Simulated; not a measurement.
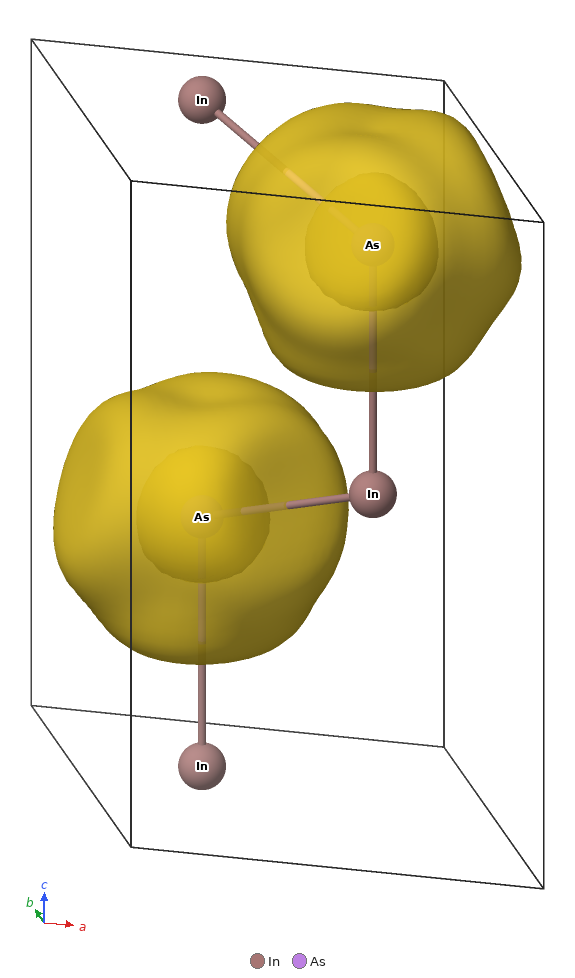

Figure. InAs. Isosurface of the electron localisation function at 0.55 (yellow), seen at an oblique angle. Only the valence region is drawn (cores and ρ < 0.01 e/Å³ removed). Sticks mark near contacts.

Space group P6₃mc; a structure from a database of computed crystals, not necessarily the ambient phase.

These are results of Kohn-Sham DFT of a periodic cell, revPBE0, built-in PAW, not measurements.

Core electrons are frozen (PAW), and the valence fields are smoothed inside the atomic spheres.

**Identify the bonds, lone pairs and shells in this picture.**

At this value the surface marks out two regions on As in which the atom's valence shell and bonds are merged, counted in one cell of 4 atoms. Any copies at cell faces, edges or corners count once.

Values along the shortest contacts:
In–As (2.64 Å): the ELF peaks at about 0.80 between the atoms: a covalent bond.

**Does the calculation give a band gap?**

It is gapped, with a Kohn–Sham gap of 1.1 eV on the k-point mesh (the band edges may lie off the mesh, which would make the gap smaller).

Cost: the revPBE0 band structure behind this (4 atoms in its input) took 4 min of wall time on 2 threads of Intel Xeon at 2.6 GHz (Ice Lake), with a peak memory of 1.2 GiB. The host was shared with other jobs. The program was a development build.
